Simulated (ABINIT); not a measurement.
# A GW run on Te2Mo (P6_3/mmc) in ABINIT, with inputs changed

What do changed inputs do to GW on Te2Mo (P6_3/mmc)?

Program: ABINIT 10.8.3. Level of theory: PBE and many-body steps on it, plane waves. Results are calculated unless marked as measured.

### Step 1. The structure

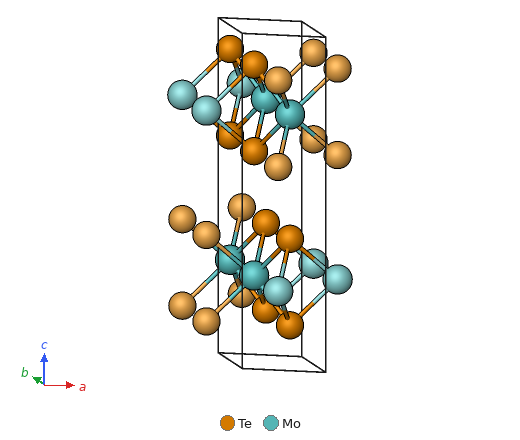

The starting structure, seen slightly off an axis (tellurium orange, molybdenum teal). 1×2×1 cells are drawn. Some periodic images of atoms are drawn too.

The cell and positions come from the Crystallography Open Database and are kept as given unless a step says otherwise. Spin-orbit coupling is left out unless a step names it.

### Step 2. Screening, 3×3×1 mesh, 253 bands, screening to 152.4 eV

This step: ABINIT 10.8.3; RPA screening on PBE, plane waves, norm-conserving pseudopotentials.

The RPA dielectric matrix is built and inverted for each q.

run.abi reads:

```
acell 3*1.0 Angstrom
rprim 
  3.518200000003 -0.000000000001 0.000000000000
  -1.759100000001 3.046850575598 0.000000000000
  0.000000000000 0.000000000000 13.973600000000
ntypat 2
znucl 52 42
natom 6
typat 1 1 1 1 2 2
xred 
  0.333333333333 0.666666666667 0.621000000000
  0.666666666667 0.333333333333 0.121000000000
  0.333333333333 0.666666666667 0.879000000000
  0.666666666667 0.333333333333 0.379000000000
  0.333333333333 0.666666666667 0.250000000000
  0.666666666667 0.333333333333 0.750000000000
pp_dirpath "pseudos"
pseudos "Te.upf, Mo.upf"
ecut 36
ngkpt 3 3 1
nshiftk 1
shiftk 0 0 0
kptopt 1
chksymbreak 0
istwfk *1
occopt 1
irdwfk 1
optdriver 3
nband 253
ecuteps 5.6
inclvkb 2
awtr 1
symchi 1
indata_prefix "in"
outdata_prefix "out"
tmpdata_prefix "tmp"
```

Launch:

```console
OMP_NUM_THREADS=1 mpirun -n 8 abinit run.abi > log
```

Output:

```text
.Version 10.8.3 of ABINIT. v10.8.2 released Aug 2026.

 Symmetries : space group P6_3/m m c (#194); Bravais hP (primitive hexag.)
[... echo of the input left out ...]
== DATASET  1 ==================================================================
-   mpi_nproc: 8, omp_nthreads: 1 (-1 if OMP is not activated)

--- !DatasetInfo
iteration_state: {dtset: 1, }
dimensions: {natom: 6, nkpt: 3, mband: 253, nsppol: 1, nspinor: 1, nspden: 1, mpw: 10515, }
cutoff_energies: {ecut:  36.0, pawecutdg:  -1.0, }
electrons: {nelect:   9.20000000E+01, charge:   0.00000000E+00, occopt:   1.00000000E+00, tsmear:   1.00000000E-02, }

 SCREENING: Calculation of the susceptibility and dielectric matrices

 Based on a program developped by R.W. Godby, V. Olevano, G. Onida, and L. Reining.
 Incorporated in ABINIT by V. Olevano, G.-M. Rignanese, and M. Torrent.
.Using double precision arithmetic ; gwpc =  8

[... cell and pseudopotentials left out ...]
--------------------------------------------------------------------------------

 ==== K-mesh for the wavefunctions ====
 Number of points in the irreducible wedge :     3
[... list of points left out ...]
 Together with 24 symmetry operations and time-reversal symmetry
 yields     9 points in the full Brillouin Zone.

 ==== Q-mesh for the screening function ====
 Number of points in the irreducible wedge :     3
[... list of points left out ...]
 Together with 24 symmetry operations and time-reversal symmetry
 yields     9 points in the full Brillouin Zone.

 setmesh: FFT mesh size selected  =    24x   24x  100
          total number of points  =        57600

 vcoul_init : cutoff-mode = AUXILIARY_FUNCTION
 q-points for optical limit:   1
     1)      0.000010    0.000020    0.000030

- screening: taking advantage of time-reversal symmetry
- Maximum band index for partially occupied states nbvw = 46
- Remaining bands to be divided among processors   nbcw = 207
- Number of bands treated by each node ~25

 Number of electrons calculated from density =   92.0000; Expected =   92.0000
 average of density, n =  0.091015
 r_s =    1.3791
 omega_plasma =   29.1012 [eV]

 calculating chi0 at frequencies [eV] :
  1    0.000000E+00    0.000000E+00
  2    0.000000E+00    2.910122E+01

--------------------------------------------------------------------------------
  q-point number  1        q = ( 0.000000, 0.000000, 0.000000) [r.l.u.]
--------------------------------------------------------------------------------
[... chi0 elements left out ...]
 For q-point:  0.000010 0.000020 0.000030
  dielectric constant =  20.2985
  dielectric constant without local fields =  23.1114

  Average fulfillment of the sum rule on Im[epsilon] for q-point    1 :     83.28  [%]
[... wings left out ...]
  q-point number  2        q = ( 0.333333, 0.000000, 0.000000) [r.l.u.]
--------------------------------------------------------------------------------
[... chi0 elements left out ...]
  Average fulfillment of the sum rule on Im[epsilon] for q-point    2 :     77.87  [%]

 [... 1 further q-points ...]
```

It took 85 s on 8 MPI ranks of Intel Xeon Platinum 8488C (Sapphire Rapids), shared host; peak memory 3.1 GiB; 11 min of CPU time.

Numbers from this step:

- ε∞ with local fields, on this mesh, along the program's q direction: 20.30
- the same without local fields: 23.11
- plasma frequency: 29.10 eV
- plane waves in the screening matrix: 665

Local fields lower ε∞ by 12 %. On a Γ-centred mesh this coarse the value itself is usually too large, while a short band sum pulls it down.

### Step 3. Base

The self-energy is evaluated for the states that the input lists, and the levels follow from it, in one-shot runs by the linearised quasiparticle equation.

This step: G0W0 on PBE, plane waves, norm-conserving pseudopotentials.

run.abi, as its differences from that of step 2:

```diff
@@ -27,8 +27,17 @@
 irdwfk 1
-optdriver 3
+optdriver 4
 nband 253
+gwcalctyp 0
+ecutsigx 36
+symsigma 1
+nkptgw 2
+kptgw 
+  0.0000000000 0.0000000000 0.0000000000
+  0.3333333333 0.3333333333 0.0000000000
+bdgw 
+  45 48
+  45 48
 ecuteps 5.6
-inclvkb 2
-awtr 1
-symchi 1
+irdscr 1
+ppmodel 1
 indata_prefix "in"
```

Output:

```text
.Version 10.8.3 of ABINIT. v10.8.2 released Aug 2026.

 Symmetries : space group P6_3/m m c (#194); Bravais hP (primitive hexag.)
[... echo of the input left out ...]
== DATASET  1 ==================================================================
-   mpi_nproc: 8, omp_nthreads: 1 (-1 if OMP is not activated)

--- !DatasetInfo
iteration_state: {dtset: 1, }
dimensions: {natom: 6, nkpt: 3, mband: 253, nsppol: 1, nspinor: 1, nspden: 1, mpw: 10515, }
cutoff_energies: {ecut:  36.0, pawecutdg:  -1.0, }
electrons: {nelect:   9.20000000E+01, charge:   0.00000000E+00, occopt:   1.00000000E+00, tsmear:   1.00000000E-02, }

 SIGMA: Calculation of the GW corrections

 Based on a program developped by R.W. Godby, V. Olevano, G. Onida, and L. Reining.
 Incorporated in ABINIT by V. Olevano, G.-M. Rignanese, and M. Torrent.
.Using double precision arithmetic ; gwpc =  8

[... cell and pseudopotentials left out ...]
--------------------------------------------------------------------------------

 ==== K-mesh for the wavefunctions ====
 Number of points in the irreducible wedge :     3
[... list of points left out ...]
 Together with 24 symmetry operations and time-reversal symmetry
 yields     9 points in the full Brillouin Zone.

 ==== Q-mesh for screening function ====
 Number of points in the irreducible wedge :     3
[... list of points left out ...]
 Together with 24 symmetry operations and time-reversal symmetry
 yields     9 points in the full Brillouin Zone.

 vcoul_init : cutoff-mode = AUXILIARY_FUNCTION
 q-points for optical limit:   1
     1)      0.000010    0.000020    0.000030
 setmesh: FFT mesh size selected  =    32x   32x  144
          total number of points  =       147456

 Number of electrons calculated from density =   92.0000; Expected =   92.0000
 average of density, n =  0.091015
 r_s =    1.3791
 omega_plasma =   29.1012 [eV]

 === KS Band Gaps ===
  >>>> For spin  1
   Minimum direct gap =   1.0377 [eV], located at k-point      :   0.3333  0.3333  0.0000
   Fundamental gap    =   0.9565 [eV], Top of valence bands at :   0.0000  0.0000  0.0000
                                       Bottom of conduction at :   0.3333  0.3333  0.0000
 SIGMA fundamental parameters:
 PLASMON POLE MODEL  1
 number of plane-waves for SigmaX                10361
 number of plane-waves for SigmaC and W            665
 number of plane-waves for wavefunctions         10361
 number of bands                                   253
 number of independent spin polarizations            1
 number of spinorial components                      1
 number of k-points in IBZ                           3
 number of q-points in IBZ                           3
 number of symmetry operations                      24
 number of k-points in BZ                            9
 number of q-points in BZ                            9
 number of frequencies for dSigma/dE                 9
 frequency step for dSigma/dE [eV]                0.25
 number of omega for Sigma on real axis              0
 max omega for Sigma on real axis  [eV]           0.00
 zcut for avoiding poles [eV]                     0.10

 EPSILON^-1 parameters (SCR file):
 dimension of the eps^-1 matrix on file            665
 dimension of the eps^-1 matrix used               665
 number of plane-waves for wavefunctions         10361
 number of bands                                   253
 number of q-points in IBZ                           3
 number of frequencies                               2
 number of real frequencies                          1
 number of imag frequencies                          1

 matrix elements of self-energy operator (all in [eV])

 Perturbative Calculation

--- !SelfEnergy_ee
iteration_state: {dtset: 1, }
kpoint     : [   0.000,    0.000,    0.000, ]
spin       : 1
KS_gap     :    2.886
QP_gap     :    2.720
Delta_QP_KS:   -0.166
data: !SigmaeeData |
     Band     E0 <VxcDFT>   SigX SigC(E0)      Z dSigC/dE  Sig(E)    E-E0       E
       45   7.652 -12.579 -15.438   1.761   0.797  -0.255 -13.454  -0.875   6.777
       46   7.987 -15.979 -16.763   0.786   0.772  -0.296 -15.977   0.002   7.989
       47  10.873 -14.174 -10.765  -3.617   0.789  -0.268 -14.338  -0.164  10.709
       48  10.873 -14.174 -10.765  -3.617   0.789  -0.268 -14.338  -0.164  10.709

--- !SelfEnergy_ee
iteration_state: {dtset: 1, }
kpoint     : [   0.333,    0.333,    0.000, ]
spin       : 1
KS_gap     :    1.038
QP_gap     :    1.519
Delta_QP_KS:    0.482
data: !SigmaeeData |
     Band     E0 <VxcDFT>   SigX SigC(E0)      Z dSigC/dE  Sig(E)    E-E0       E
       45   7.669 -15.398 -16.611   1.275   0.769  -0.301 -15.350   0.048   7.717
       46   7.906 -16.094 -17.248   1.253   0.767  -0.303 -16.018   0.076   7.982
       47   8.943 -16.955 -12.267  -3.957   0.763  -0.311 -16.397   0.558   9.501
       48   8.943 -16.955 -12.267  -3.957   0.763  -0.311 -16.397   0.558   9.501

== END DATASET(S) ==============================================================
================================================================================

 -outvars: echo values of variables after computation  --------
           etotal      0.0000000000E+00
            nband         253
             nkpt           3
          spgroup         194
 [... the other variables as echoed above ...]

 Calculation completed.
```

It took 24 s on 8 MPI ranks; peak memory 2.5 GiB; 3.2 min of CPU time.

Numbers from this step:

| Property | Result |
| --- | --- |
| G0W0 gap on the points computed | 1.512 eV |
| starting gap on the mesh | 0.9565 eV |
| k of the valence top | 0, 0, 0 |
| k of the conduction bottom | 0.3333, 0.3333, 0 |
| Z at the valence top | 0.772 |
| Z at the conduction bottom | 0.763 |
| least direct G0W0 gap on the computed points | 1.519 eV |

The gap on the mesh goes from 0.96 eV to 1.51 eV, a correction of +0.56 eV.

### Step 4. Coulomb singularity

run.abi, as its differences from that of step 3:

```diff
@@ -42,2 +42,3 @@
 ppmodel 1
+gw_icutcoul 0
 indata_prefix "in"
```

Output:

```text
.Version 10.8.3 of ABINIT. v10.8.2 released Aug 2026.

 Symmetries : space group P6_3/m m c (#194); Bravais hP (primitive hexag.)
[... echo of the input left out ...]
== DATASET  1 ==================================================================
-   mpi_nproc: 8, omp_nthreads: 1 (-1 if OMP is not activated)

--- !DatasetInfo
iteration_state: {dtset: 1, }
dimensions: {natom: 6, nkpt: 3, mband: 253, nsppol: 1, nspinor: 1, nspden: 1, mpw: 10515, }
cutoff_energies: {ecut:  36.0, pawecutdg:  -1.0, }
electrons: {nelect:   9.20000000E+01, charge:   0.00000000E+00, occopt:   1.00000000E+00, tsmear:   1.00000000E-02, }

 SIGMA: Calculation of the GW corrections

 Based on a program developped by R.W. Godby, V. Olevano, G. Onida, and L. Reining.
 Incorporated in ABINIT by V. Olevano, G.-M. Rignanese, and M. Torrent.
.Using double precision arithmetic ; gwpc =  8

[... cell and pseudopotentials left out ...]
--------------------------------------------------------------------------------

 ==== K-mesh for the wavefunctions ====
 Number of points in the irreducible wedge :     3
[... list of points left out ...]
 Together with 24 symmetry operations and time-reversal symmetry
 yields     9 points in the full Brillouin Zone.

 ==== Q-mesh for screening function ====
 Number of points in the irreducible wedge :     3
[... list of points left out ...]
 Together with 24 symmetry operations and time-reversal symmetry
 yields     9 points in the full Brillouin Zone.

 === Spherical cutoff ===

  Cutoff radius .........    12.9502 [Bohr]
  Volume of the sphere ..    9097.44 [Bohr^3]
 q-points for optical limit:   1
     1)      0.000010    0.000020    0.000030
 setmesh: FFT mesh size selected  =    32x   32x  144
          total number of points  =       147456

[...]
number of omega for Sigma on real axis              0
 max omega for Sigma on real axis  [eV]           0.00
 zcut for avoiding poles [eV]                     0.10

 EPSILON^-1 parameters (SCR file):
 dimension of the eps^-1 matrix on file            665
 dimension of the eps^-1 matrix used               665
 number of plane-waves for wavefunctions         10361
 number of bands                                   253
 number of q-points in IBZ                           3
 number of frequencies                               2
 number of real frequencies                          1
 number of imag frequencies                          1

 matrix elements of self-energy operator (all in [eV])

 Perturbative Calculation

--- !SelfEnergy_ee
iteration_state: {dtset: 1, }
kpoint     : [   0.000,    0.000,    0.000, ]
spin       : 1
KS_gap     :    2.886
QP_gap     :    2.729
Delta_QP_KS:   -0.156
data: !SigmaeeData |
     Band     E0 <VxcDFT>   SigX SigC(E0)      Z dSigC/dE  Sig(E)    E-E0       E
       45   7.652 -12.579 -15.233   1.593   0.802  -0.246 -13.430  -0.851   6.801
       46   7.987 -15.979 -16.619   0.718   0.781  -0.281 -15.918   0.061   8.048
       47  10.873 -14.174 -10.696  -3.598   0.794  -0.259 -14.269  -0.095  10.777
[...]
--- !SelfEnergy_ee
iteration_state: {dtset: 1, }
kpoint     : [   0.333,    0.333,    0.000, ]
spin       : 1
KS_gap     :    1.038
QP_gap     :    1.647
Delta_QP_KS:    0.609
data: !SigmaeeData |
     Band     E0 <VxcDFT>   SigX SigC(E0)      Z dSigC/dE  Sig(E)    E-E0       E
[...]
47   8.943 -16.955 -11.991  -4.050   0.771  -0.297 -16.251   0.704   9.647
       48   8.943 -16.955 -11.991  -4.050   0.771  -0.297 -16.251   0.704   9.647

== END DATASET(S) ==============================================================
================================================================================

 -outvars: echo values of variables after computation  --------
           etotal      0.0000000000E+00
            nband         253
             nkpt           3
          spgroup         194
 [... the other variables as echoed above ...]

 Calculation completed.
```

Run time: 22 s. Hardware: 8 MPI ranks; peak memory 2.5 GiB.

This step gave:

```
G0W0 gap on the points computed              : 1.599 eV
starting gap on the mesh                     : 0.9565 eV
k of the valence top                         : 0, 0, 0
k of the conduction bottom                   : 0.3333, 0.3333, 0
Z at the valence top                         : 0.781
Z at the conduction bottom                   : 0.771
least direct G0W0 gap on the computed points : 1.647 eV
```

Against G0W0 in ABINIT (3×3×1 mesh, 253 bands, screening to 152.4 eV, Godby-Needs plasmon pole), the gap moves by +0.087 eV.

### Step 5. Side by side

Times are wall times on 8 MPI ranks of Intel Xeon Platinum 8488C (Sapphire Rapids), shared host, good to a factor of about two. A run's time includes the screening step that it read.

| run | mesh | bands | screening cutoff (eV) | DFT gap (eV) | gap on the mesh (eV) | direct (eV) | ε∞ used | time |
| --- | --- | --- | --- | --- | --- | --- | --- | --- |
| base | 3×3×1 | 253 | 152.4 | 0.956 | 1.512 | 1.519 | 20.30 | 1.8 min |
| Coulomb singularity | 3×3×1 | 253 | 152.4 | 0.956 | 1.599 | 1.647 | 20.30 | 1.8 min |

### Step 6. What came out

| Item | Value |
| --- | --- |
| base | 1.512 eV |
| Coulomb singularity | 1.599 eV |
| known limits | not at the basis limit; exchange with frozen shells missing; no spin-orbit coupling; coarse k mesh |

In words: Coulomb singularity: +0.087 eV against base (keys changed: gw_icutcoul). Bands and cutoff are finite, so the gap is not at the basis limit. The miss can reach some tenths of an eV and take either sign; the mesh is an error of its own. In the G0W0 runs levels were corrected at 2 k points alone, so a gap called «on the mesh» is the least over those, and an edge elsewhere would be missed. The 3×3×1 mesh is coarse for this cell, which bears on the long-range parts of exchange and screening. The norm-conserving file of at least one element keeps a d shell over frozen s and p shells of the same row. Exchange with those shells is missing from the self-energy, an error of 0.3 to 0.9 eV in cases checked, whose sign depends on which edge lies on those atoms. The many-body steps are scalar-relativistic: spin-orbit coupling is not in them.

[Paths, hosts, dates, memory and timing lines, banners, echoed tables and standing remarks are left out of the program output.]

[Logs are printed without paths, hosts, clocks, repeated set-up lines and the standing remarks that a program may print on its own settings, such as how far it seeks lower states.]

[Runs of the session that timed out or met a known fault of the program may be left out.]

[Hosts, paths, dates, database ids (printed as entryN), source tags and the programs' standing remarks are cut or masked in the printed files.]

[G0W0 gaps are taken among the corrected bands and points alone; a level outside them can change the order at an edge.]

[Where the unnamed code stands beside ABINIT at settings called matched, ABINIT's density can come from a denser mesh and the files from another edition; pairs whose starting gaps differed by over 0.03 eV were left out, so agreement reads better than it is.]
